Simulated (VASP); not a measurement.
```yaml
crystal:
  lattice:
    - [4.85000, 0.00000, 0.00000]
    - [0.00000, 4.85000, 0.00000]
    - [0.00000, 0.00000, 4.85000]
  atoms:
    - { symbol: Sr, position: [0.00000, 0.00000, 0.00000] }
    - { symbol: Sr, position: [0.50000, 0.50000, 0.50000] }
```

Space group Im-3m.

These are results of VASP, Kohn-Sham DFT of a periodic cell, PBE, VASP PAW PBE potentials, recommended, not measurements.

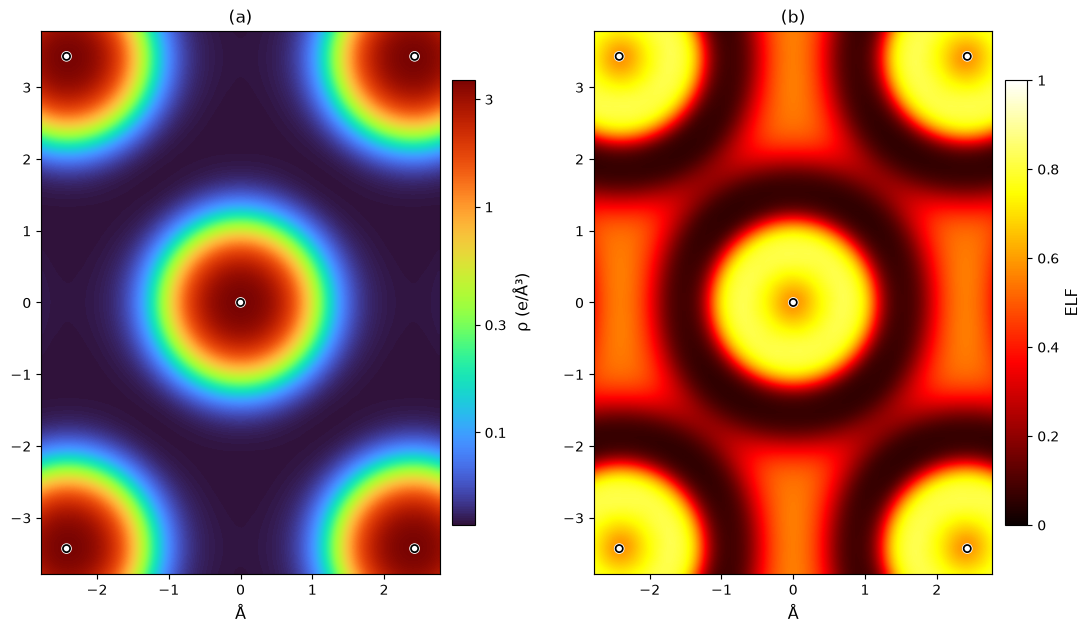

Sr. (a) valence electron density; (b) ELF on the (011̄) plane of the conventional cell. Circles mark the nuclei in the plane (Sr).

The density is the valence pseudo-density of a PAW calculation; it isn't the true density close to the nuclei.

Read the bonding off the picture.

The section cuts through Sr sites. Sr–Sr (4.20 Å): ρ at the midpoint is about 0.04 e/Å³; the ELF is about 0.20 at the midpoint (no localised pair shows between them). Between the atoms the lowest density in this plane is 0.04 e/Å³. The features right at Sr lie inside the PAW spheres, where the map follows smoothed inner orbitals and isn't to be read closely.

Time and hardware: the PBE single point behind this took 7.1 s (wall time) on one MPI rank of Intel Xeon Platinum 8259CL (Skylake/Cascade Lake). Launch command: `mpirun -np 1 vasp_std > vasp.out`. The host was shared with other jobs.
